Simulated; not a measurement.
# Magnetic order in a calculation of Fe₃Si

Fe₃Si in the tetragonal space group P4/mmm. Collinear spins, PBEsol. Arrows show the moments; their direction in space is only a way to draw them. Other atoms are drawn small. Thin lines mark a cell that repeats in the calculation.

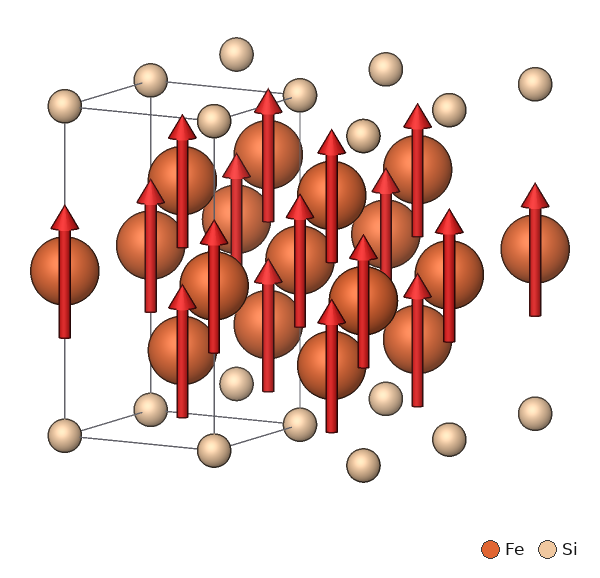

The Fe atoms carry 1.15 to 2.58 μB each, as the program attributes them to the atoms. All Fe moments point the same way: the order is ferromagnetic. One run doesn't tell whether another order has a lower energy.

Measured cost: 20 s on 2 threads of Arm Neoverse V1, shared host (SCF, PBEsol, spin-polarised, Fe3Si, 4 atoms, k-mesh 12×12×6, cutoff 420 eV).
